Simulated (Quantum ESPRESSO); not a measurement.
# Bands by layer and vacuum level of bilayer T-MgBr2, part 5 of 6

Wanted: the bands by layer, the work function or ionisation potential, and valence spectra of bilayer T-MgBr2.

Quantum ESPRESSO 7.5; DFT, PBEsol, plane waves, ultrasoft GBRV pseudopotentials, scalar-relativistic (the session's first sound run).

So far. Step 2 (The crystal that the slab is cut from): At this level the gap is 4.12 eV on the k-mesh of the self-consistent run, which can miss the band edges.

## (7) With spin–orbit coupling: self-consistent run

This step: DFT, PBEsol, plane waves, norm-conserving PseudoDojo pseudopotentials, with spin-orbit coupling (Quantum ESPRESSO 7.5).

Spin–orbit coupling splits and shifts levels of heavy atoms, so the bands are solved again with spinors.

scf.in

```
&control
  calculation = 'scf'
  prefix = 'pes'
  outdir = './tmp'
  pseudo_dir = './pp'
  tprnfor = .true.
/
&system
  ibrav = 0
  nat = 6
  ntyp = 2
  ecutwfc = 84.0
  ecutrho = 336.0
  occupations = 'smearing'
  nbnd = 68
  smearing = 'fd'
  degauss = 0.00147
  noncolin = .true.
  lspinorb = .true.
/
&electrons
  conv_thr = 3.6e-08
  mixing_beta = 0.3
  electron_maxstep = 120
  mixing_mode = 'local-TF'
/
ATOMIC_SPECIES
Br 79.9040 Br.upf
Mg 24.3050 Mg.upf
CELL_PARAMETERS angstrom
 3.810000230 0.000000000 0.000000000
 -1.905000110 3.299555450 0.000000000
 0.000000000 0.000000000 24.390002210
ATOMIC_POSITIONS crystal
Br 0.333333330 0.666666670 0.689750340
Mg 0.000000000 0.000000000 0.628166870
Br 0.666666670 0.333333330 0.566733790
Br 0.333333330 0.666666670 0.433266210
Mg 0.000000000 0.000000000 0.371833130
Br 0.666666670 0.333333330 0.310249660
K_POINTS automatic
12 12 1 0 0 0
```

Command:

```sh
> OMP_NUM_THREADS=1 mpirun -n 4 pw.x -nk 4 -in scf.in > scf.out
```

The log of the run:

```text
[banner, memory and clock lines left out]
Program PWSCF v.7.5 starts

          URL

     Message from routine setup:
     using ibrav=0 with symmetry is DISCOURAGED, use correct ibrav instead

     G-vector sticks info

     bravais-lattice index     =            0
     lattice parameter (alat)  =       7.1999  a.u.
     unit-cell volume          =    2069.1352 (a.u.)^3
     number of atoms/cell      =            6
     number of atomic types    =            2
     number of electrons       =        48.00
     number of Kohn-Sham states=           68
     kinetic-energy cutoff     =      84.0000  Ry
     charge density cutoff     =     336.0000  Ry
     scf convergence threshold =      3.6E-08
     mixing beta               =       0.3000
     number of iterations used =            8  local-TF  mixing
     Exchange-correlation= PBESOL
                           (   1   4  10   8   0   0   0)
     Non magnetic calculation with spin-orbit

     celldm(1)=   7.199857  celldm(2)=   0.000000  celldm(3)=   0.000000
     celldm(4)=   0.000000  celldm(5)=   0.000000  celldm(6)=   0.000000

     crystal axes: (cart. coord. in units of alat)
               a(1) = (   1.000000   0.000000   0.000000 )
               a(2) = (  -0.500000   0.866025   0.000000 )
               a(3) = (   0.000000   0.000000   6.401575 )

     reciprocal axes: (cart. coord. in units 2 pi/alat)
               b(1) = (  1.000000  0.577351 -0.000000 )
               b(2) = (  0.000000  1.154701  0.000000 )
               b(3) = (  0.000000 -0.000000  0.156212 )

     PseudoPot. # 1 for Br read from file:
     ./pp/Br.upf
     Pseudo is Norm-conserving + core correction, Zval =  7.0
     Generated using ONCVPSP code by D. R. Hamann
     Using radial grid of 1110 points, 10 beta functions with:
                l(1) =   0
                l(2) =   0
                l(3) =   1
                l(4) =   1
                l(5) =   1
                l(6) =   1
                l(7) =   2
                l(8) =   2
                l(9) =   2
               l(10) =   2

     PseudoPot. # 2 for Mg read from file:
     ./pp/Mg.upf
     Pseudo is Norm-conserving, Zval = 10.0
     Generated using ONCVPSP code by D. R. Hamann
     Using radial grid of 1510 points,  6 beta functions with:
                l(1) =   0
                l(2) =   0
                l(3) =   1
                l(4) =   1
                l(5) =   1
                l(6) =   1

     atomic species   valence    mass     pseudopotential
     Br                7.00    79.90400     Br( 1.00)
     Mg               10.00    24.30500     Mg( 1.00)

     12 Sym. Ops., with inversion, found

   Cartesian axes

     site n.     atom                  positions (alat units)
         1        Br     tau(   1) = (  -0.0000000   0.5773500   4.4154885  )
         2        Mg     tau(   2) = (   0.0000000   0.0000000   4.0212573  )
         3        Br     tau(   3) = (   0.5000000   0.2886750   3.6279889  )
         4        Br     tau(   4) = (  -0.0000000   0.5773500   2.7735861  )
         5        Mg     tau(   5) = (   0.0000000   0.0000000   2.3803177  )
         6        Br     tau(   6) = (   0.5000000   0.2886750   1.9860865  )

     number of k points=    19  Fermi-Dirac smearing, width (Ry)=  0.0015
                       cart. coord. in units 2pi/alat
        k(    1) = (   0.0000000   0.0000000   0.0000000), wk =   0.0069444
        k(    2) = (   0.0000000   0.0962251   0.0000000), wk =   0.0416667
        k(    3) = (   0.0000000   0.1924502   0.0000000), wk =   0.0416667
        k(    4) = (   0.0000000   0.2886753   0.0000000), wk =   0.0416667
        k(    5) = (   0.0000000   0.3849004   0.0000000), wk =   0.0416667
        k(    6) = (   0.0000000   0.4811254   0.0000000), wk =   0.0416667
        k(    7) = (   0.0000000  -0.5773505   0.0000000), wk =   0.0208333
        k(    8) = (   0.0833333   0.1443376   0.0000000), wk =   0.0416667
        k(    9) = (   0.0833333   0.2405627   0.0000000), wk =   0.0833333
        k(   10) = (   0.0833333   0.3367878   0.0000000), wk =   0.0833333
        k(   11) = (   0.0833333   0.4330129   0.0000000), wk =   0.0833333
        k(   12) = (   0.0833333   0.5292380   0.0000000), wk =   0.0833333
        k(   13) = (   0.1666667   0.2886753   0.0000000), wk =   0.0416667
        k(   14) = (   0.1666667   0.3849004   0.0000000), wk =   0.0833333
        k(   15) = (   0.1666667   0.4811254   0.0000000), wk =   0.0833333
        k(   16) = (   0.1666667   0.5773505   0.0000000), wk =   0.0416667
        k(   17) = (   0.2500000   0.4330129   0.0000000), wk =   0.0416667
        k(   18) = (   0.2500000   0.5292380   0.0000000), wk =   0.0833333
        k(   19) = (   0.3333333   0.5773505   0.0000000), wk =   0.0138889

     Dense  grid:   215021 G-vectors     FFT dimensions: (  45,  45, 270)

     Initial potential from superposition of free atoms

     starting charge      47.9983, renormalised to      48.0000

     negative rho (up, down):  2.921E-05 0.000E+00
     Starting wfcs are   52 randomized atomic wfcs +   16 random wfcs

     per-process dynamical memory:   629.0 Mb

     Self-consistent Calculation

     iteration #  1     ecut=    84.00 Ry     beta= 0.30
     Davidson diagonalization with overlap
     ethr =  1.00E-02,  avg # of iterations =  5.6

     Threshold (ethr) on eigenvalues was too large:
     Diagonalizing with lowered threshold

     Davidson diagonalization with overlap
     ethr =  1.95E-04,  avg # of iterations =  8.2

     negative rho (up, down):  2.049E-08 0.000E+00

     total energy              =    -363.62983017 Ry
     estimated scf accuracy    <       0.09198107 Ry

     iteration #  2     ecut=    84.00 Ry     beta= 0.30
     Davidson diagonalization with overlap
     ethr =  1.92E-04,  avg # of iterations =  1.0

     negative rho (up, down):  6.389E-06 0.000E+00

     total energy              =    -363.60586225 Ry
     estimated scf accuracy    <       0.05793638 Ry

     iteration #  3     ecut=    84.00 Ry     beta= 0.30
     Davidson diagonalization with overlap
     ethr =  1.21E-04,  avg # of iterations =  3.6

     total energy              =    -363.61228217 Ry
     estimated scf accuracy    <       0.00302760 Ry

     iteration #  4     ecut=    84.00 Ry     beta= 0.30
     Davidson diagonalization with overlap
     ethr =  6.31E-06,  avg # of iterations = 10.1

     total energy              =    -363.61200330 Ry
     estimated scf accuracy    <       0.00070383 Ry

     iteration #  5     ecut=    84.00 Ry     beta= 0.30
     Davidson diagonalization with overlap
     ethr =  1.47E-06,  avg # of iterations =  3.5

     total energy              =    -363.61212903 Ry
     estimated scf accuracy    <       0.00005324 Ry

     iteration #  6     ecut=    84.00 Ry     beta= 0.30
     Davidson diagonalization with overlap
     ethr =  1.11E-07,  avg # of iterations =  5.5

     total energy              =    -363.61213454 Ry
     estimated scf accuracy    <       0.00002435 Ry

     iteration #  7     ecut=    84.00 Ry     beta= 0.30
     Davidson diagonalization with overlap
     ethr =  5.07E-08,  avg # of iterations =  1.2

     total energy              =    -363.61214175 Ry
     estimated scf accuracy    <       0.00000569 Ry

     iteration #  8     ecut=    84.00 Ry     beta= 0.30
     Davidson diagonalization with overlap
     ethr =  1.19E-08,  avg # of iterations =  5.9

     total energy              =    -363.61214305 Ry
     estimated scf accuracy    <       0.00000309 Ry

     iteration #  9     ecut=    84.00 Ry     beta= 0.30
     Davidson diagonalization with overlap
     ethr =  6.43E-09,  avg # of iterations =  1.7

     negative rho (up, down):  2.129E-04 0.000E+00

     total energy              =    -363.61214485 Ry
     estimated scf accuracy    <       0.00000176 Ry

     iteration # 10     ecut=    84.00 Ry     beta= 0.30
     Davidson diagonalization with overlap
     ethr =  3.66E-09,  avg # of iterations =  1.7

     negative rho (up, down):  1.602E-04 0.000E+00

     total energy              =    -363.61214470 Ry
     estimated scf accuracy    <       0.00000023 Ry

     iteration # 11     ecut=    84.00 Ry     beta= 0.30
     Davidson diagonalization with overlap
     ethr =  4.70E-10,  avg # of iterations =  1.6

     negative rho (up, down):  2.072E-05 0.000E+00

     total energy              =    -363.61214379 Ry
     estimated scf accuracy    <       0.00000010 Ry

     iteration # 12     ecut=    84.00 Ry     beta= 0.30
     Davidson diagonalization with overlap
     ethr =  2.06E-10,  avg # of iterations =  5.7

     End of self-consistent calculation

          k = 0.0000 0.0000 0.0000 ( 26979 PWs)   bands (ev):

   -76.0499 -76.0499 -76.0499 -76.0499 -43.1838 -43.1838 -43.1838 -43.1838
   -42.8966 -42.8966 -42.8966 -42.8966 -42.8952 -42.8952 -42.8952 -42.8952
   -15.9670 -15.9670 -15.8927 -15.8927 -15.4255 -15.4255 -15.3420 -15.3420
    -5.4330  -5.4330  -5.0299  -5.0299  -3.1653  -3.1653  -2.7739  -2.7739
    -2.7279  -2.7279  -2.6636  -2.6636  -2.4306  -2.4306  -2.3831  -2.3831
    -2.3745  -2.3745  -2.1547  -2.1547  -2.0828  -2.0828  -2.0404  -2.0404
     2.4130   2.4130   2.9938   2.9938   3.7301   3.7301   3.7516   3.7516
     4.8357   4.8357   5.0578   5.0579   5.8529   5.8529   6.6377   6.6377
     6.6521   6.6521   6.7251   6.7253

          k = 0.0000 0.0962 0.0000 ( 26967 PWs)   bands (ev):

   -76.0499 -76.0499 -76.0499 -76.0499 -43.1839 -43.1839 -43.1839 -43.1839
   -42.8966 -42.8966 -42.8966 -42.8966 -42.8953 -42.8953 -42.8953 -42.8953
   -15.9323 -15.9323 -15.8594 -15.8594 -15.4054 -15.4054 -15.3244 -15.3244
    -5.3891  -5.3891  -5.0118  -5.0118  -3.2735  -3.2735  -2.9848  -2.9848
    -2.8209  -2.8209  -2.7782  -2.7782  -2.5917  -2.5917  -2.5310  -2.5310
    -2.4157  -2.4157  -2.2741  -2.2741  -2.1729  -2.1729  -2.1012  -2.1012
     2.7241   2.7241   3.2429   3.2429   4.0264   4.0264   4.0541   4.0541
     4.9164   4.9164   5.1191   5.1191   5.8755   5.8755   6.3720   6.3720
     6.3927   6.3927   6.7754   6.7755

          k = 0.0000 0.1925 0.0000 ( 26970 PWs)   bands (ev):

[...]
6.2925   6.2925   6.8047   6.8047

          k = 0.0000 0.2887 0.0000 ( 26944 PWs)   bands (ev):

[...]
6.6314   6.6320   6.8094   6.8103

          k = 0.0000 0.3849 0.0000 ( 26882 PWs)   bands (ev):

[...]
6.6759   6.6759   7.1525   7.1526

          k = 0.0000 0.4811 0.0000 ( 26896 PWs)   bands (ev):

[...]
7.1456   7.1456   7.2056   7.2056

          k = 0.0000-0.5774 0.0000 ( 26884 PWs)   bands (ev):

[...]
7.1662   7.1662   7.5587   7.5588

          k = 0.0833 0.1443 0.0000 ( 26973 PWs)   bands (ev):

[...]
6.1621   6.1621   6.8320   6.8323

          k = 0.0833 0.2406 0.0000 ( 26965 PWs)   bands (ev):

[...]
6.3055   6.3055   6.5956   6.5956

          k = 0.0833 0.3368 0.0000 ( 26927 PWs)   bands (ev):

[...]
6.7413   6.7414   6.8219   6.8219

          k = 0.0833 0.4330 0.0000 ( 26871 PWs)   bands (ev):

[...]
6.8523   6.8523   7.1791   7.1791

          k = 0.0833 0.5292 0.0000 ( 26825 PWs)   bands (ev):

[...]
7.0198   7.0198   7.2166   7.2166

          k = 0.1667 0.2887 0.0000 ( 26925 PWs)   bands (ev):

[...]
6.2496   6.2497   6.6338   6.6340

          k = 0.1667 0.3849 0.0000 ( 26910 PWs)   bands (ev):

[...]
6.8685   6.8686   6.9390   6.9391

          k = 0.1667 0.4811 0.0000 ( 26835 PWs)   bands (ev):

[...]
6.8800   6.8800   7.2112   7.2112

          k = 0.1667 0.5774 0.0000 ( 26862 PWs)   bands (ev):

[...]
6.8088   6.8088   7.0656   7.0656

          k = 0.2500 0.4330 0.0000 ( 26829 PWs)   bands (ev):

[...]
7.1246   7.1247   7.2292   7.2295

          k = 0.2500 0.5292 0.0000 ( 26878 PWs)   bands (ev):

[...]
7.3629   7.3630   7.4326   7.4327

          k = 0.3333 0.5774 0.0000 ( 26850 PWs)   bands (ev):

   -76.0498 -76.0498 -76.0498 -76.0498 -43.1852 -43.1852 -43.1852 -43.1852
   -42.8976 -42.8976 -42.8976 -42.8976 -42.8970 -42.8970 -42.8970 -42.8970
   -15.1828 -15.1828 -15.1826 -15.1826 -15.1569 -15.1569 -15.1567 -15.1567
    -5.2960  -5.2960  -5.2007  -5.2007  -4.9054  -4.9054  -4.7255  -4.7255
    -4.7153  -4.7153  -4.5171  -4.5171  -4.1201  -4.1201  -3.9704  -3.9704
    -3.0840  -3.0840  -3.0112  -3.0112  -2.7945  -2.7945  -2.6981  -2.6981
     3.9437   3.9437   4.3934   4.3934   5.5302   5.5302   5.5567   5.5567
     6.1737   6.1737   6.2302   6.2302   6.9327   6.9327   7.4875   7.4875
     7.6783   7.6783   7.7323   7.7325

     the Fermi energy is     0.0404 ev

!    total energy              =    -363.61214375 Ry
     estimated scf accuracy    <          5.7E-09 Ry
     smearing contrib. (-TS)   =       0.00000000 Ry
     internal energy E=F+TS    =    -363.61214375 Ry

     The total energy is F=E-TS. E is the sum of the following terms:
     one-electron contribution =   -1584.52596514 Ry
     hartree contribution      =     789.46438475 Ry
     xc contribution           =     -72.55603422 Ry
     ewald contribution        =     504.00547086 Ry

     convergence has been achieved in  12 iterations

     Forces acting on atoms (cartesian axes, Ry/au):

     atom    1 type  1   force =     0.00000000    0.00000000    0.00144253
     atom    2 type  2   force =     0.00000000    0.00000000    0.00105922
     atom    3 type  1   force =     0.00000000    0.00000000   -0.00050561
     atom    4 type  1   force =     0.00000000    0.00000000    0.00050561
     atom    5 type  2   force =     0.00000000   -0.00000000   -0.00105922
     atom    6 type  1   force =     0.00000000    0.00000000   -0.00144253

     Total force =     0.002630     Total SCF correction =     0.000282
     SCF correction compared to forces is large: reduce conv_thr to get better values

     XML data file, charge density, pseudopotentials, collected wavefunctions

                                        0.00s GPU  (     362 calls)
```

The job ended after 8 min (4 MPI ranks of Intel Xeon Platinum 8375C at 2.90GHz (Ice Lake), shared host).

Numbers from this step:

```yaml
free_energy: -4947.1952 eV
fermi_energy: 0.04035 eV
gap_on_the_k_mesh: 4.453 eV
```

## (8) With spin–orbit coupling: planar potential

pp.x writes the bare plus Hartree potential and average.x takes its planar mean, whose flat part in the vacuum is the vacuum level.

pp.in

```
&inputpp
  prefix = 'pes'
  outdir = './tmp'
  filplot = 'v.dat'
  plot_num = 11
/
```

average.in

```
1
v.dat
1.0
400
3
3.779
```

Command:

```sh
> OMP_NUM_THREADS=1 pp.x -in pp.in > pp.out
> OMP_NUM_THREADS=1 average.x < average.in > average.out
```

The log of the run:

```text
[banner, memory and clock lines left out]
Program POST-PROC v.7.5 starts

          URL

     ./tmp/pes.save/

     IMPORTANT: XC functional enforced from input :
     Exchange-correlation= PBESOL
                           (   1   4  10   8   0   0   0)
     Any further DFT definition will be discarded
     Please, verify this is what you really want

     G-vector sticks info

     Calling punch_plot, plot_num =  11
     Writing data to file  v.dat
     Message from routine chdens:
     namelist plot not found or invalid, exiting
```

The job ended after 2.9 s (1 MPI rank).

This step gave:

- ionisation potential, upper face: 7.15 eV
- upper vacuum level less the lowest empty level (Kohn–Sham affinity): 2.697 eV
- ionisation potential, lower face: 7.15 eV

The planar mean, electrostatic potential oscillates, so the rows of the table below give means over windows of 1 Å about each position, cut where the curve ends. Its maxima inside the range that stand out by 2 % of the span (Å: eV): 8.4: -0.803, 9.7: -0.867, 12.2: 6.70, 14.7: -0.867, 16.0: -0.803. Its minima: 7.6: -9.05, 9.1: -5.70, 10.5: -9.10, 13.8: -9.10, 15.3: -5.70, 16.8: -9.05.

From the valence-band maximum. The planar mean, electrostatic potential by z; means over each step:

| z (Å) | planar mean, electrostatic potential (eV) |
| --- | --- |
| 0 | 7.15 |
| 1 | 7.15 |
| 2 | 7.15 |
| 3 | 7.15 |
| 4 | 7.15 |
| 5 | 7.13 |
| 6 | 6.71 |
| 7 | -0.638 |
| 8 | -4.76 |
| 9 | -3.70 |
| 10 | -3.77 |
| 11 | -2.57 |
| 12 | 6.30 |
| 13 | 2.72 |
| 14 | -6.35 |
| 15 | -3.15 |
| 16 | -2.53 |
| 17 | -5.50 |
| 18 | 5.60 |
| 19 | 7.09 |
| 20 | 7.15 |
| 21 | 7.15 |
| 22 | 7.15 |
| 23 | 7.15 |
| 24 | 7.15 |

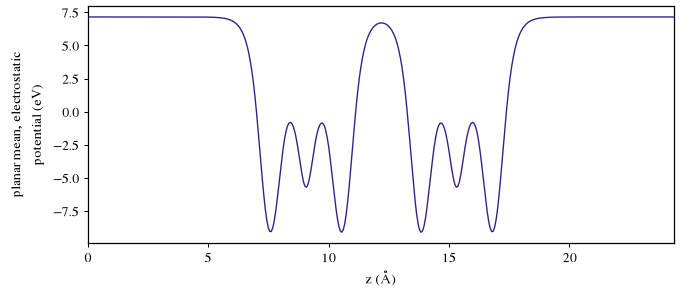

Planar mean, electrostatic potential against z.

(Continued in part 6 of 6.)

[Logs are printed without paths, hosts, clocks, repeated set-up lines and the standing remarks that a program may print on its own settings, such as how far it seeks lower states.]

[Hosts, paths, dates, database ids (printed as entryN), source tags and the programs' standing remarks are cut or masked in the printed files.]

[Maps of the electrostatic potential energy from the unnamed code leave out the sawtooth potential of an applied field or a dipole correction, so their vacuum need not be flat; work functions include it.]
